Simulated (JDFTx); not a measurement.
## C: band-structure run

C (4 atoms in the cell), computed with Kohn-Sham DFT of a periodic cell, TASK, SG15-PBE-1.2, no spin polarisation (JDFTx 1.7.0 (patched build)).

The structure derives from an entry of the Crystallography Open Database.

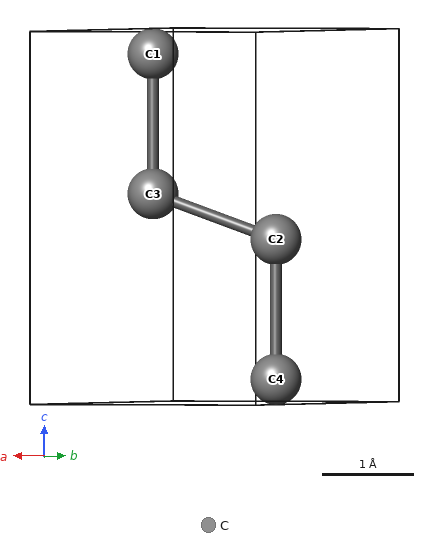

Fig. 1: The input geometry (ball-and-stick view of the cell of the calculation, seen at an oblique angle; atoms are numbered from 1 in the order of the input). Near neighbours in the crystal (not all of them lie inside the picture): C has 4 C at 1.54 Å.

Input file
```
lattice Hexagonal 4.7660782589 7.7830260169
coords-type Lattice
ion C      0.6666666667     0.3333333333     0.9375000000 1
ion C      0.3333333333     0.6666666667     0.4375000000 1
ion C      0.6666666667     0.3333333333     0.5625000000 1
ion C      0.3333333333     0.6666666667     0.0625000000 1

ion-species pseudo/C.upf
elec-cutoff 40 320
elec-ex-corr mgga-x-task lda-c-pw
elec-smearing Fermi 0.0018374661
elec-n-bands 14
electronic-minimize nIterations 30 energyDiffThreshold 1e-06
davidson-band-ratio 1.3
forces-output-coords Cartesian
include path.kpoints
symmetries none
fix-electron-density run.$VAR

dump-name bands.$VAR
dump End Ecomponents EigStats BandEigs Kpoints Forces
```

File path.kpoints
```
kpoint +0.0000000000 +0.0000000000 +0.0000000000 0.020000000000
kpoint +0.0833333333 +0.0000000000 +0.0000000000 0.020000000000
kpoint +0.1666666667 +0.0000000000 +0.0000000000 0.020000000000
kpoint +0.2500000000 +0.0000000000 +0.0000000000 0.020000000000
kpoint +0.3333333333 +0.0000000000 +0.0000000000 0.020000000000
kpoint +0.4166666667 +0.0000000000 +0.0000000000 0.020000000000
kpoint +0.5000000000 +0.0000000000 +0.0000000000 0.020000000000
kpoint +0.4444444444 +0.1111111111 +0.0000000000 0.020000000000
kpoint +0.3888888889 +0.2222222222 +0.0000000000 0.020000000000
kpoint +0.3333333333 +0.3333333333 +0.0000000000 0.020000000000
kpoint +0.2916666667 +0.2916666667 +0.0000000000 0.020000000000
kpoint +0.2500000000 +0.2500000000 +0.0000000000 0.020000000000
kpoint +0.2083333333 +0.2083333333 +0.0000000000 0.020000000000
kpoint +0.1666666667 +0.1666666667 +0.0000000000 0.020000000000
kpoint +0.1250000000 +0.1250000000 +0.0000000000 0.020000000000
kpoint +0.0833333333 +0.0833333333 +0.0000000000 0.020000000000
kpoint +0.0416666667 +0.0416666667 +0.0000000000 0.020000000000
kpoint +0.0000000000 +0.0000000000 +0.0000000000 0.020000000000
kpoint +0.0000000000 +0.0000000000 +0.1666666667 0.020000000000
kpoint +0.0000000000 +0.0000000000 +0.3333333333 0.020000000000
kpoint +0.0000000000 +0.0000000000 +0.5000000000 0.020000000000
kpoint +0.0714285714 +0.0000000000 +0.5000000000 0.020000000000
kpoint +0.1428571429 +0.0000000000 +0.5000000000 0.020000000000
kpoint +0.2142857143 +0.0000000000 +0.5000000000 0.020000000000
kpoint +0.2857142857 +0.0000000000 +0.5000000000 0.020000000000
kpoint +0.3571428571 +0.0000000000 +0.5000000000 0.020000000000
kpoint +0.4285714286 +0.0000000000 +0.5000000000 0.020000000000
kpoint +0.5000000000 +0.0000000000 +0.5000000000 0.020000000000
kpoint +0.4583333333 +0.0833333333 +0.5000000000 0.020000000000
kpoint +0.4166666667 +0.1666666667 +0.5000000000 0.020000000000
kpoint +0.3750000000 +0.2500000000 +0.5000000000 0.020000000000
kpoint +0.3333333333 +0.3333333333 +0.5000000000 0.020000000000
kpoint +0.2962962963 +0.2962962963 +0.5000000000 0.020000000000
kpoint +0.2592592593 +0.2592592593 +0.5000000000 0.020000000000
kpoint +0.2222222222 +0.2222222222 +0.5000000000 0.020000000000
kpoint +0.1851851852 +0.1851851852 +0.5000000000 0.020000000000
kpoint +0.1481481481 +0.1481481481 +0.5000000000 0.020000000000
kpoint +0.1111111111 +0.1111111111 +0.5000000000 0.020000000000
kpoint +0.0740740741 +0.0740740741 +0.5000000000 0.020000000000
kpoint +0.0370370370 +0.0370370370 +0.5000000000 0.020000000000
kpoint +0.0000000000 +0.0000000000 +0.5000000000 0.020000000000
kpoint +0.5000000000 +0.0000000000 +0.5000000000 0.020000000000
kpoint +0.5000000000 +0.0000000000 +0.3750000000 0.020000000000
kpoint +0.5000000000 +0.0000000000 +0.2500000000 0.020000000000
kpoint +0.5000000000 +0.0000000000 +0.1250000000 0.020000000000
kpoint +0.5000000000 +0.0000000000 +0.0000000000 0.020000000000
kpoint +0.3333333333 +0.3333333333 +0.0000000000 0.020000000000
kpoint +0.3333333333 +0.3333333333 +0.1666666667 0.020000000000
kpoint +0.3333333333 +0.3333333333 +0.3333333333 0.020000000000
kpoint +0.3333333333 +0.3333333333 +0.5000000000 0.020000000000
```

Launch command:
```bash
jdftx -c 1 -i bands.in -o bands.out
```

What the program printed
```
*************** JDFTx 1.7.0 (patched build) ***************

Input parsed successfully to the following command list (including defaults):
[... the input with its defaults ...]

---------- Initializing the Grid ----------
R =
[      4.76608     -2.38304            0  ]
[            0      4.12754            0  ]
[            0            0      7.78303  ]
unit cell volume = 153.109
G =
[    1.31831   0.761129         -0  ]
[          0    1.52226          0  ]
[          0         -0   0.807293  ]
Minimum fftbox size, Smin = [  40  40  64  ]
Chosen fftbox size, S = [  40  40  64  ]

---------- Initializing tighter grid for wavefunction operations ----------
R =
[      4.76608     -2.38304            0  ]
[            0      4.12754            0  ]
[            0            0      7.78303  ]
unit cell volume = 153.109
G =
[    1.31831   0.761129         -0  ]
[          0    1.52226          0  ]
[          0         -0   0.807293  ]
Minimum fftbox size, Smin = [  28  28  48  ]
Chosen fftbox size, S = [  28  28  48  ]

---------- Exchange Correlation functional ----------
Initialized LibXC exchange functional 'TASK exchange of Aschebrock and Kuemmel'
Initialized LibXC correlation functional 'Perdew & Wang'

---------- Setting up pseudopotentials ----------
Width of ionic core gaussian charges (only for fluid interactions / plotting) set to 0

Reading pseudopotential file 'pseudo/C.upf':
  'C' pseudopotential, 'PBE' functional
  Generated using ONCVPSP code by D. R. Hamann
  4 valence electrons, 0 orbitals, 4 projectors, 602 radial grid points, with lMax = 1
  Core radius for overlap checks: 1.23 bohrs.

Initialized 1 species with 4 total atoms.

Folded 50 k-points by 1x1x1 to 50 k-points.

---------- Setting up k-points, bands, fillings ----------
No reducable k-points.
Computing the number of bands and number of electrons
Calculating initial fillings.
nElectrons:  16.000000   nBands: 14   nStates: 50

----- Setting up reduced wavefunction bases (one per k-point) -----
average nbasis = 1850.240 , ideal nbasis = 1850.058

---------- Setting up ewald sum ----------
Optimum gaussian width for ewald sums = 1.693950 bohr.
Real space sum over 1089 unit cells with max indices [  5  5  4  ]
Reciprocal space sum over 2873 terms with max indices [  6  6  8  ]

---------- Allocating electronic variables ----------
Reading n from file 'run.n' ... done
Reading tau from file 'run.tau' ... done
Initializing wave functions:  (No orbitals for LCAO)  bandwidth-limited random numbers

----------- Band structure minimization -------------
Minimization will be done independently for each quantum number.

---- Minimization of quantum number:     0  [ +0.0000000 +0.0000000 +0.0000000 ]  0.040000000 ----
BandDavidson: Iter:   0  Eband: +0.472072329651676
BandDavidson: Iter:   1  Eband: +0.329277082628731  dEband: -1.427952e-01
BandDavidson: Iter:   2  Eband: +0.272200632597093  dEband: -5.707645e-02
BandDavidson: Iter:   3  Eband: +0.259631096272186  dEband: -1.256954e-02
[... 959 lines of inner loops ...]
BandDavidson: Iter:  14  Eband: +0.242532168329960  dEband: -1.577135e-06
BandDavidson: Iter:  15  Eband: +0.242531421652235  dEband: -7.466777e-07
BandDavidson: Converged (dEband<1.000000e-06)
	FillingsUpdate:  mu: +0.600604308  nElectrons: 16.000000

Dumping 'bands.eigStats' ...
	eMin: -0.401033 at state 0 ( [ +0.000000 +0.000000 +0.000000 ] spin 0 )
	HOMO: +0.507127 at state 17 ( [ +0.000000 +0.000000 +0.000000 ] spin 0 )
	mu  : +0.600604
	LUMO: +0.650043 at state 9 ( [ +0.333333 +0.333333 +0.000000 ] spin 0 )
	eMax: +1.116686 at state 9 ( [ +0.333333 +0.333333 +0.000000 ] spin 0 )
	HOMO-LUMO gap: +0.142916
	Optical gap  : +0.178479 at state 17 ( [ +0.000000 +0.000000 +0.000000 ] spin 0 )
Done!
```

Summary

```csv
quantity,value
outcome,converged
space group (tolerance 0.01 Å),P6₃/mmc (194)
electrons treated,16
gap on the band path,3.89 eV
hardware,"1 thread of Arm Neoverse V1, 24 GiB of memory available, shared host"
wall time,59 s
peak memory,0.1 GiB
```

Remarks

Points of doubt noted for this run: metagga forces on grid.
